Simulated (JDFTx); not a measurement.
## Run report: Br, band-structure run

System: Br (Cmce, 4 atoms in the cell).
Method: Kohn-Sham DFT of a periodic cell, LDA, PseudoDojo-SR-LDA-0.4.1-standard, no spin polarisation (JDFTx 1.7.0 (patched build)).

The structure derives from an entry of the Crystallography Open Database.

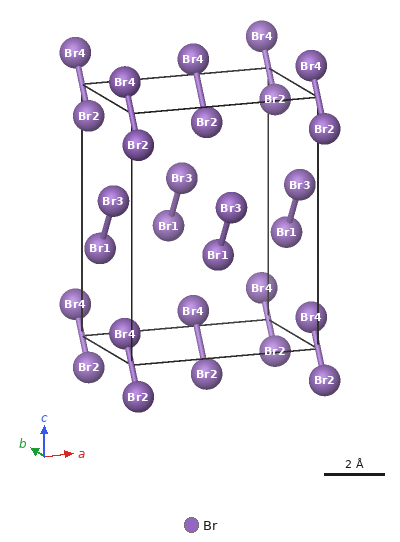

**Figure 1.** The input geometry (ball-and-stick view of the cell 2 times as large as that of the calculation, set on its symmetry axes, seen slightly off an axis; atoms are numbered from 1 in the order of the input). An atom can appear more than once, as a periodic image. Near neighbours in the periodic cell (some may lie outside the picture): Br has 1 Br at 2.29 Å.

**Key numbers**

| quantity | value |
| --- | --- |
| outcome | converged |
| space group (tolerance 0.01 Å) | Cmce (64) |
| electrons treated | 28 |
| gap on the band path | 1.68 eV |
| hardware | 1 thread of Intel Xeon (Granite Rapids), 192 GiB of memory available, shared host |
| wall time | 34 s |
| peak memory | 0.15 GiB |

**The input**
```
lattice \
    3.3632500000     3.3632500000     0.0000000000 \
   -2.3225500000     2.3225500000     0.0000000000 \
    0.0000000000     0.0000000000     8.7023000000
latt-scale 1.889726124626 1.889726124626 1.889726124626
coords-type Lattice
ion Br     0.3651000000     0.6349000000     0.3901000000 1
ion Br     0.1349000000     0.8651000000     0.8901000000 1
ion Br     0.6349000000     0.3651000000     0.6099000000 1
ion Br     0.8651000000     0.1349000000     0.1099000000 1

ion-species pseudo/Br.upf
elec-cutoff 22 176
elec-ex-corr lda-PW
elec-smearing Fermi 0.0018374661
elec-n-bands 21
electronic-minimize nIterations 30 energyDiffThreshold 1e-06
davidson-band-ratio 1.3
forces-output-coords Cartesian
include path.kpoints
symmetries none
fix-electron-density run.$VAR

dump-name bands.$VAR
dump End Ecomponents EigStats BandEigs Kpoints Forces
```

**File path.kpoints**
```
kpoint +0.0000000000 +0.0000000000 +0.0000000000 0.020000000000
kpoint +0.0615367918 -0.0615367918 +0.0000000000 0.020000000000
kpoint +0.1230735835 -0.1230735835 +0.0000000000 0.020000000000
kpoint +0.1846103753 -0.1846103753 +0.0000000000 0.020000000000
kpoint +0.2461471670 -0.2461471670 +0.0000000000 0.020000000000
kpoint +0.3076839588 -0.3076839588 +0.0000000000 0.020000000000
kpoint +0.3692207505 -0.3692207505 +0.0000000000 0.020000000000
kpoint +0.2461471670 -0.4128138337 +0.0000000000 0.020000000000
kpoint +0.1230735835 -0.4564069168 +0.0000000000 0.020000000000
kpoint +0.0000000000 -0.5000000000 +0.0000000000 0.020000000000
kpoint +0.0000000000 -0.5000000000 -0.2500000000 0.020000000000
kpoint +0.0000000000 -0.5000000000 -0.5000000000 0.020000000000
kpoint +0.1230735835 -0.4564069168 -0.5000000000 0.020000000000
kpoint +0.2461471670 -0.4128138337 -0.5000000000 0.020000000000
kpoint +0.3692207505 -0.3692207505 -0.5000000000 0.020000000000
kpoint +0.3164749290 -0.3164749290 -0.5000000000 0.020000000000
kpoint +0.2637291075 -0.2637291075 -0.5000000000 0.020000000000
kpoint +0.2109832860 -0.2109832860 -0.5000000000 0.020000000000
kpoint +0.1582374645 -0.1582374645 -0.5000000000 0.020000000000
kpoint +0.1054916430 -0.1054916430 -0.5000000000 0.020000000000
kpoint +0.0527458215 -0.0527458215 -0.5000000000 0.020000000000
kpoint +0.0000000000 +0.0000000000 -0.5000000000 0.020000000000
kpoint +0.0000000000 +0.0000000000 -0.2500000000 0.020000000000
kpoint +0.0000000000 +0.0000000000 +0.0000000000 0.020000000000
kpoint -0.0714285714 -0.0714285714 +0.0000000000 0.020000000000
kpoint -0.1428571429 -0.1428571429 +0.0000000000 0.020000000000
kpoint -0.2142857143 -0.2142857143 +0.0000000000 0.020000000000
kpoint -0.2857142857 -0.2857142857 +0.0000000000 0.020000000000
kpoint -0.3571428571 -0.3571428571 +0.0000000000 0.020000000000
kpoint -0.4285714286 -0.4285714286 +0.0000000000 0.020000000000
kpoint -0.5000000000 -0.5000000000 +0.0000000000 0.020000000000
kpoint -0.4346103753 -0.5653896247 +0.0000000000 0.020000000000
kpoint -0.3692207505 -0.6307792495 +0.0000000000 0.020000000000
kpoint -0.3692207505 -0.6307792495 -0.2500000000 0.020000000000
kpoint -0.3692207505 -0.6307792495 -0.5000000000 0.020000000000
kpoint -0.4346103753 -0.5653896247 -0.5000000000 0.020000000000
kpoint -0.5000000000 -0.5000000000 -0.5000000000 0.020000000000
kpoint -0.5000000000 -0.5000000000 -0.3333333333 0.020000000000
kpoint -0.5000000000 -0.5000000000 -0.1666666667 0.020000000000
kpoint -0.5000000000 -0.5000000000 +0.0000000000 0.020000000000
kpoint +0.0000000000 +0.0000000000 -0.5000000000 0.020000000000
kpoint -0.0555555556 -0.0555555556 -0.5000000000 0.020000000000
kpoint -0.1111111111 -0.1111111111 -0.5000000000 0.020000000000
kpoint -0.1666666667 -0.1666666667 -0.5000000000 0.020000000000
kpoint -0.2222222222 -0.2222222222 -0.5000000000 0.020000000000
kpoint -0.2777777778 -0.2777777778 -0.5000000000 0.020000000000
kpoint -0.3333333333 -0.3333333333 -0.5000000000 0.020000000000
kpoint -0.3888888889 -0.3888888889 -0.5000000000 0.020000000000
kpoint -0.4444444444 -0.4444444444 -0.5000000000 0.020000000000
kpoint -0.5000000000 -0.5000000000 -0.5000000000 0.020000000000
```

Launched with:
```bash
jdftx -c 1 -i bands.in -o bands.out
```

**Log**
```
*************** JDFTx 1.7.0 (patched build) ***************

Input parsed successfully to the following command list (including defaults):
[... the input with its defaults ...]

---------- Initializing the Grid ----------
R =
[      6.35562      6.35562            0  ]
[     -4.38898      4.38898            0  ]
[            0            0       16.445  ]
unit cell volume = 917.455
G =
[   0.494301  -0.715791          0  ]
[   0.494301   0.715791         -0  ]
[         -0          0   0.382074  ]
Minimum fftbox size, Smin = [  48  48  100  ]
Chosen fftbox size, S = [  48  48  100  ]

---------- Initializing tighter grid for wavefunction operations ----------
R =
[      6.35562      6.35562            0  ]
[     -4.38898      4.38898            0  ]
[            0            0       16.445  ]
unit cell volume = 917.455
G =
[   0.494301  -0.715791          0  ]
[   0.494301   0.715791         -0  ]
[         -0          0   0.382074  ]
Minimum fftbox size, Smin = [  36  36  72  ]
Chosen fftbox size, S = [  36  36  72  ]

---------- Exchange Correlation functional ----------
Initalized Slater LDA exchange.
Initalized Perdew-Wang LDA correlation.

---------- Setting up pseudopotentials ----------
Width of ionic core gaussian charges (only for fluid interactions / plotting) set to 0

Reading pseudopotential file 'pseudo/Br.upf':
  'Br' pseudopotential, 'SLA  PW   NOGX NOGC' functional
  Generated using ONCVPSP code by D. R. Hamann
  7 valence electrons, 2 orbitals, 6 projectors, 1001 radial grid points, with lMax = 2
    4S    l: 0   occupation:  2.0   eigenvalue: -0.746748
    4P    l: 1   occupation:  5.0   eigenvalue: -0.294086
  Core radius for overlap checks: 1.88 bohrs.

Initialized 1 species with 4 total atoms.

Folded 50 k-points by 1x1x1 to 50 k-points.

---------- Setting up k-points, bands, fillings ----------
No reducable k-points.
Computing the number of bands and number of electrons
Calculating initial fillings.
nElectrons:  28.000000   nBands: 21   nStates: 50

----- Setting up reduced wavefunction bases (one per k-point) -----
average nbasis = 4526.160 , ideal nbasis = 4521.816

---------- Setting up ewald sum ----------
Optimum gaussian width for ewald sums = 3.076770 bohr.
Real space sum over 1183 unit cells with max indices [  6  6  3  ]
Reciprocal space sum over 2541 terms with max indices [  5  5  10  ]

---------- Allocating electronic variables ----------
Reading n from file 'run.n' ... done
Initializing wave functions:  linear combination of atomic orbitals
Note: number of bands (21) exceeds available atomic orbitals (16)

----------- Band structure minimization -------------
Minimization will be done independently for each quantum number.

---- Minimization of quantum number:     0  [ +0.0000000 +0.0000000 +0.0000000 ]  0.040000000 ----
BandDavidson: Iter:   0  Eband: +0.050869261134609
BandDavidson: Iter:   1  Eband: +0.003906407756990  dEband: -4.696285e-02
BandDavidson: Iter:   2  Eband: -0.007049203648085  dEband: -1.095561e-02
BandDavidson: Iter:   3  Eband: -0.009554650321905  dEband: -2.505447e-03
[... 778 lines of inner loops ...]
BandDavidson: Iter:   8  Eband: -0.011066644392672  dEband: -2.479172e-06
BandDavidson: Iter:   9  Eband: -0.011067632308219  dEband: -9.879155e-07
BandDavidson: Converged (dEband<1.000000e-06)
	FillingsUpdate:  mu: +0.080415081  nElectrons: 28.000000

Dumping 'bands.eigStats' ...
	eMin: -0.540603 at state 0 ( [ +0.000000 +0.000000 +0.000000 ] spin 0 )
	HOMO: +0.048292 at state 11 ( [ +0.000000 +0.500000 +0.500000 ] spin 0 )
	mu  : +0.080415
	LUMO: +0.110175 at state 1 ( [ +0.061537 -0.061537 +0.000000 ] spin 0 )
	eMax: +0.417905 at state 9 ( [ +0.000000 +0.500000 +0.000000 ] spin 0 )
	HOMO-LUMO gap: +0.061882
	Optical gap  : +0.063189 at state 1 ( [ +0.061537 -0.061537 +0.000000 ] spin 0 )
Done!
```
